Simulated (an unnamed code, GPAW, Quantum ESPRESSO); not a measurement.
**Bands by layer and vacuum level of monolayer T-PbI2**

Wanted: the bands by layer, the work function or ionisation potential, and valence spectra of monolayer T-PbI2. Spin–orbit coupling is left out of the bands unless a step names it.

Main program and level: unnamed code, Quantum ESPRESSO 7.5 and GPAW 26.7.0; DFT, LDA, plane-wave PAW, default files, scalar-relativistic, in the first sound run; inputs show where later runs differ.

## 1. Set-up

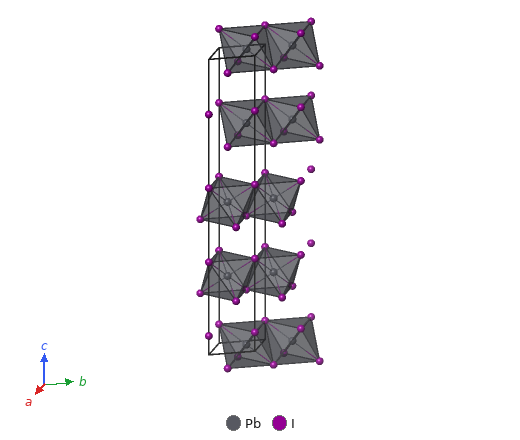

The starting structure, seen slightly off an axis (lead dark grey, iodine purple). 1×2×1 cells are drawn. Bonds to atoms that aren't drawn are left out. Some periodic images of atoms are drawn too.

Structure file:

```cif
data_structure
_symmetry_space_group_name_H-M 'P 1'
_symmetry_Int_Tables_number 1
_cell_length_a 4.6317
_cell_length_b 4.6317
_cell_length_c 29.2188
_cell_angle_alpha 90.000
_cell_angle_beta 90.000
_cell_angle_gamma 120.000
_cell_volume 542.84
loop_
_atom_site_label
_atom_site_type_symbol
_atom_site_fract_x
_atom_site_fract_y
_atom_site_fract_z
_atom_site_occupancy
Pb1 Pb 0.66667 0.33333 0.50022 1
Pb2 Pb 0.66667 0.33333 0.24981 1
Pb3 Pb 0.33333 0.66667 0.00022 1
Pb4 Pb 0.33333 0.66667 0.74981 1
I5 I 0.00000 0.00000 0.56389 1
I6 I 0.33333 0.66667 0.43644 1
I7 I 0.00000 0.00000 0.31346 1
I8 I 0.66667 0.33333 0.68618 1
I9 I 0.66667 0.33333 0.93644 1
I10 I 0.00000 0.00000 0.06389 1
I11 I 0.00000 0.00000 0.81346 1
I12 I 0.33333 0.66667 0.18618 1
```

## 2. The crystal that the slab is cut from

The crystal itself, as given and without relaxation, is the reference for what the surface changes.

Input file input.yaml:

```yaml
crystal:
  lattice:
    - [4.6316955482, 0.0, 0.0]
    - [-2.3158477741, 4.0111660074, 0.0]
    - [0.0, 0.0, 29.218846]
  atoms:
    - { symbol: Pb, position: [0.6666666667, 0.3333333333, 0.50021575] }
    - { symbol: Pb, position: [0.6666666667, 0.3333333333, 0.24981199] }
    - { symbol: Pb, position: [0.3333333333, 0.6666666667, 0.00021575] }
    - { symbol: Pb, position: [0.3333333333, 0.6666666667, 0.74981199] }
    - { symbol: I, position: [0.0, 0.0, 0.56388922] }
    - { symbol: I, position: [0.3333333333, 0.6666666667, 0.43644175] }
    - { symbol: I, position: [0.0, 0.0, 0.31345658] }
    - { symbol: I, position: [0.6666666667, 0.3333333333, 0.68618371] }
    - { symbol: I, position: [0.6666666667, 0.3333333333, 0.93644175] }
    - { symbol: I, position: [0.0, 0.0, 0.06388922] }
    - { symbol: I, position: [0.0, 0.0, 0.81345658] }
    - { symbol: I, position: [0.3333333333, 0.6666666667, 0.18618371] }
kpoints:
  mp_grid: { grid: [6, 6, 1] }
scf:
  occupations: { method: fermi_dirac, width: 0.02 }
  n_extra_bands: 27
hamiltonian:
  xc: lda
  pseudopotentials: { kind: paw }
output:
  forces: true
  stress: true
  efg: { contact_densities: true }
  dos:
    projected: true
    de: 0.05
    e_range: [-30, 12]
    nscf_kmesh: { grid: [12, 12, 2] }
```

Launch:

```console
> dft run input.yaml --threads 8 --pin off --max-ram 14336MiB --backend cpu --events-out ev --progress --plain --runs-dir out
```

Numbers of over 12 decimals in the logs are rounded to 6 here.

What it wrote:

```text
scf.n_extra_bands = 27 over 96 filled bands (N_el = 192.0): the run solves 123 bands
I, Pb: output.efg is read without spin–orbit coupling, which moves field gradients at and beside such atoms by some per cent and up to a factor of two; PAW files take it under magnetization.noncollinear and magnetization.spin_orbit
Engine: dft, x86_64-unknown-linux-gnu
Pseudopotentials: kind: paw
Pseudopotential: Pb, paw, valence charge 14, recommended cutoff 420 eV (normal), Pb.paw
Pseudopotential: I, paw, valence charge 17, recommended cutoff 420 eV (normal), I.paw
Functional definition: SPW92
  exchange = slater_x
  correlation = pw_c
Crystal: 12 atoms, lattice volume = 542.842 Å³
Basis set: ecut = 420 eV, 10663 PW (Γ)
Bands: 123, of which v1, the nominal top of the filled ones, is band 96 counted from 1 (95 counted from 0)
Symmetry: 12 space group operations
Space group: P63mc (ITA 186), of the structure as read, at distance tolerance 8.2e-5 Å
k-points: 7 of 36
Non-local potential: Pb, projectors of the file, l = 0: 2, l = 1: 2, l = 2: 2, l = 3: 2
Non-local potential: I, projectors of the file, l = 0: 2, l = 1: 2, l = 2: 2, l = 3: 2
PAW form: soft (Blöchl's): semilocal exchange-correlation on the pseudo side does not see the compensation charge
PAW frozen core: Pb, regenerated for the run's functional, and the local potential with it (the file was generated under x = pbe(κ = 0.804, μ = 0.219515), c = pbe(β = 0.066725))
PAW frozen core: I, regenerated for the run's functional, and the local potential with it (the file was generated under x = pbe(κ = 0.804, μ = 0.219515), c = pbe(β = 0.066725))
PAW one-centre angular grid: Pb, 590 points (default); XC on 64 Gauss nodes
PAW one-centre angular grid: I, 590 points (default); XC on 64 Gauss nodes
Initial density: superposition of atomic densities (neutral atoms: chi_scale 0, normalization atom), corrected by the library's trained network
Initial wavefunctions: pseudopotential atomic-orbital guess
Functional: x = slater, c = lda
SCF iter   1: F=—  HF=-105262.945403 eV  |F-HF|=—  |Δ(HF+E_count)|=         —  Δρ=3.83e-3  dr2=7.12e-2  ethr=1.77e-3  ⟨swp⟩=7.7  Hψ=3818  notcnv=0  defer=41
preconditioner: auto → Resta (q_TF=auto, 2.294 Å⁻¹)  ε∞=2.5  [insulator: Δε(μ)=2.148 eV  Ē_g=13.990 eV  σ=0.020 eV  W_gap=1.00  n_scr=110 (ndim 8)  ℏωp=16.9 eV  f_vac=0.167  D(μ)=0.00/eV (n_scr^D=0)  ε∞_Penn≈2.5]
SCF iter   2: F=—  HF=-105262.919898 eV  |F-HF|=—  |Δ(HF+E_count)|=   2.55e-2  Δρ=2.14e-3  dr2=1.28e-2  ethr=3.71e-5  ⟨swp⟩=3.1  Hψ=1442  notcnv=0  defer=151
SCF iter   3: F=—  HF=-105262.918612 eV  |F-HF|=—  |Δ(HF+E_count)|=   1.29e-3  Δρ=4.60e-4  dr2=4.15e-3  ethr=6.69e-6  ⟨swp⟩=2.0  Hψ=1140  notcnv=0  defer=151
SCF iter   4: F=—  HF=-105262.918277 eV  |F-HF|=—  |Δ(HF+E_count)|=   3.35e-4  Δρ=2.32e-4  dr2=1.51e-3  ethr=2.16e-6  ⟨swp⟩=2.0  Hψ=876  notcnv=0  defer=151
SCF iter   5: F=—  HF=-105262.918132 eV  |F-HF|=—  |Δ(HF+E_count)|=   1.44e-4  Δρ=8.71e-5  dr2=5.35e-5  ethr=7.88e-7  ⟨swp⟩=2.0  Hψ=830  notcnv=0  defer=151
SCF iter   6: F=—  HF=-105262.918182 eV  |F-HF|=—  |Δ(HF+E_count)|=   4.92e-5  Δρ=2.65e-5  dr2=5.28e-6  ethr=2.79e-8  ⟨swp⟩=2.0  Hψ=904  notcnv=0  defer=151
SCF iter   7: F=—  HF=-105262.918185 eV  |F-HF|=—  |Δ(HF+E_count)|=   3.33e-6  Δρ=7.33e-6  dr2=4.73e-7  ethr=2.75e-9  ⟨swp⟩=2.9  Hψ=1310  notcnv=0  defer=151
SCF iter   8: F=-105262.918185 eV  HF=-105262.918185 eV  |F-HF|=1.84e-8  |Δ(HF+E_count)|=   2.60e-7  Δρ=1.48e-6  dr2=2.45e-8  ethr=5.21e-11  ⟨swp⟩=16.4  Hψ=5441  notcnv=0
SCF 1 converged in 8 iterations: F = -105262.918185 eV  dr2 = 2.45e-8
  greatest PAW one-centre occupation: 1.000 electrons in one spin orbital (limit 2), on the I atom at site 11 (counted from 0), in its partial waves of l = 2
NSCF: frozen V_eff on 38 k-points
SCF converged after 8 iterations
Free energy (F): -105262.918185 eV
Harris-Foulkes:  -105262.918185 eV  (|F-HF|=1.84e-8)
Internal energy: -105262.918185 eV  (E = F + TS)
E sigma→0 (E₀):  -105262.918185 eV
Fermi energy:    4.881262 eV
--- Per-component energies (eV) ---
  E_band       = -3695.711652
  E_kinetic    = 2659.855116
  E_local      = -23284.345124  (includes V_loc(G=0)·N_el)
  E_nonlocal   = 727.883341
  E_hartree    = 11220.106607
  E_xc         = -1892.224823
  E_vxc        = -1558.985727  (∫ρ·V_xc dr)
  E_paw        = -77676.053756  (= ΣΔE_a)
  E_vpaw       = -4680.338227  (= ΣTr[D̂ρ^β])
  E_aug_tail   = 0.000637  (compensation charges beyond the density's cutoff)
  E_ewald      = -17024.079050
  E_core_change = 5.938866  (= ΣΔE_core)
  E_smearing   = -0.000000  (= −TS)
  E_closure    = 0.000000  (closes the sum)
  Σ components = -105262.918185   (vs F -105262.918185, Δ=0.00e0)
--- Forces (eV/Å), atoms counted from 1 ---
  atom   1  Pb    -0.00000000    -0.00000000    -0.00493234
  atom   2  Pb     0.00000000     0.00000000     0.00089692
  atom   3  Pb    -0.00000000     0.00000000    -0.00493234
  atom   4  Pb    -0.00000000    -0.00000000     0.00089692
  atom   5  I     -0.00000000     0.00000000    -0.23556678
  atom   6  I      0.00000000    -0.00000000     0.23852659
  atom   7  I     -0.00000000     0.00000000    -0.22830277
  atom   8  I      0.00000000     0.00000000     0.22937147
  atom   9  I      0.00000000     0.00000000     0.23852659
  atom  10  I     -0.00000000    -0.00000000    -0.23556678
  atom  11  I     -0.00000000    -0.00000000    -0.22830277
  atom  12  I      0.00000000    -0.00000000     0.22937147
  max |Σ_I F_I| component: 1.38e-5 eV/Å
--- Stress (GPa, compression-positive) ---
       -2.018137       0.000000      -0.000000
        0.000000      -2.018137      -0.000000
       -0.000000      -0.000000      -1.897723
  P = ⅓ Tr σ = -1.9780 GPa (-19.780 kbar)
--- PAW observables at the nuclei: V_zz in 10²¹ V/m², potentials from the cell's mean, atoms counted from 1 ---
  atom   1  Pb V_zz =    +1.817050   η = 0.0000   by run symmetry: allowed
            electrostatic potential = -17473.385266 V   contact ρ = 16469365.621480 e/Å³
  atom   2  Pb V_zz =    +1.837096   η = 0.0000   by run symmetry: allowed
            electrostatic potential = -17473.387359 V   contact ρ = 16469365.791880 e/Å³
  atom   3  Pb V_zz =    +1.817050   η = 0.0000   by run symmetry: allowed
            electrostatic potential = -17473.385266 V   contact ρ = 16469365.621480 e/Å³
  atom   4  Pb V_zz =    +1.837096   η = 0.0000   by run symmetry: allowed
            electrostatic potential = -17473.387359 V   contact ρ = 16469365.791880 e/Å³
  atom   5  I  V_zz =    -0.151345   η = 0.0000   by run symmetry: allowed
            electrostatic potential = -8886.424690 V   contact ρ = 1597663.843997 e/Å³
  atom   6  I  V_zz =    -0.133925   η = 0.0000   by run symmetry: allowed
            electrostatic potential = -8886.429135 V   contact ρ = 1597663.753615 e/Å³
  atom   7  I  V_zz =    -0.280928   η = 0.0000   by run symmetry: allowed
            electrostatic potential = -8886.425690 V   contact ρ = 1597663.743779 e/Å³
  atom   8  I  V_zz =    -0.219127   η = 0.0000   by run symmetry: allowed
            electrostatic potential = -8886.423273 V   contact ρ = 1597663.727680 e/Å³
  atom   9  I  V_zz =    -0.133925   η = 0.0000   by run symmetry: allowed
            electrostatic potential = -8886.429135 V   contact ρ = 1597663.753615 e/Å³
  atom  10  I  V_zz =    -0.151345   η = 0.0000   by run symmetry: allowed
            electrostatic potential = -8886.424690 V   contact ρ = 1597663.843997 e/Å³
  atom  11  I  V_zz =    -0.280928   η = 0.0000   by run symmetry: allowed
            electrostatic potential = -8886.425690 V   contact ρ = 1597663.743779 e/Å³
  atom  12  I  V_zz =    -0.219127   η = 0.0000   by run symmetry: allowed
            electrostatic potential = -8886.423273 V   contact ρ = 1597663.727680 e/Å³
--- Band table (eV; the first three rows and the last of 7) ---
  k-point 0: bands = [... 92 lower, 3.2322, 3.5537, 3.5717, 3.7775, 5.9608, 6.0618, 6.0725, 6.1748, ... 23 higher]
  k-point 1: bands = [... 92 lower, 3.6164, 3.6702, 3.6974, 3.7542, 6.4398, 6.5618, 6.5841, 6.7097, ... 23 higher]
  k-point 2: bands = [... 92 lower, 3.2362, 3.4022, 3.4570, 3.5347, 6.5777, 6.8006, 6.8061, 7.0324, ... 23 higher]
  k-point 6: bands = [... 92 lower, 3.4881, 3.4881, 3.6891, 3.6891, 7.2345, 7.3815, 7.3815, 7.5844, ... 23 higher]
```

The job ended after 49 s (8 threads of AMD EPYC 7B13 (Zen 3), shared host; peak memory 4.1 GiB).

The column dr2 measures how far the density is from self-consistency, as an energy; F and HF (Harris–Foulkes) agree once it is small.

Numbers from this step:

```yaml
free_energy: -105262.9182 eV
fermi_energy: 4.881 eV
symmetry_operations: 12
pressure: -1.978 GPa
gap_on_the_k_mesh: 2.183 eV
zero_of_energy: valence-band maximum
share_of_occupied_states_in_no_projected_shell: 0.0028 of the occupied states in the window
```

Recipe: projected DOS times atomic cross section and asymmetry factor (unpolarised light, 45° from the beam), occupied states only, Fermi edge at 300 K, a Lorentzian width of 0.05 eV growing by 0 eV per eV of binding energy, and a resolution of 0.2 eV. Curves are cut 10 eV under the photon energy, above any shell that the free atom's threshold puts out of reach, or at the lower edge of the window: 10.2 eV at 21.2 eV, 17.4 eV at 100 eV, 17.4 eV at 1486.7 eV, 17.4 eV at 5950 eV and 17.4 eV at 8047.8 eV. Matrix elements of the solid and inelastic losses aren't modelled, nor non-dipole terms, which matter above 3 keV.

Share of each shell in the spectrum's area (%), by photon energy:

| shell | 21.2 eV | 100 eV | 1486.7 eV | 5950 eV | 8047.8 eV |
| --- | --- | --- | --- | --- | --- |
| Pb 6s | 3.1 | 0.8 | 1.8 | 3.6 | 4.6 |
| Pb 6p | 6.5 | 0.7 | 0.9 | 1.6 | 1.9 |
| Pb 5d | 0.0 | 86.4 | 75.3 | 67.4 | 63.4 |
| I 5s | 0.0 | 4.2 | 6.8 | 10.7 | 12.8 |
| I 5p | 90.4 | 8.0 | 15.1 | 16.7 | 17.4 |

(Continued in part 2 of 7.)

[Logs are printed without paths, hosts, clocks, repeated set-up lines and the standing remarks that a program may print on its own settings, such as how far it seeks lower states.]

[Hosts, paths, dates, database ids (printed as entryN), source tags and the programs' standing remarks are cut or masked in the printed files.]

[Maps of the electrostatic potential energy from the unnamed code leave out the sawtooth potential of an applied field or a dipole correction, so their vacuum need not be flat; work functions include it.]
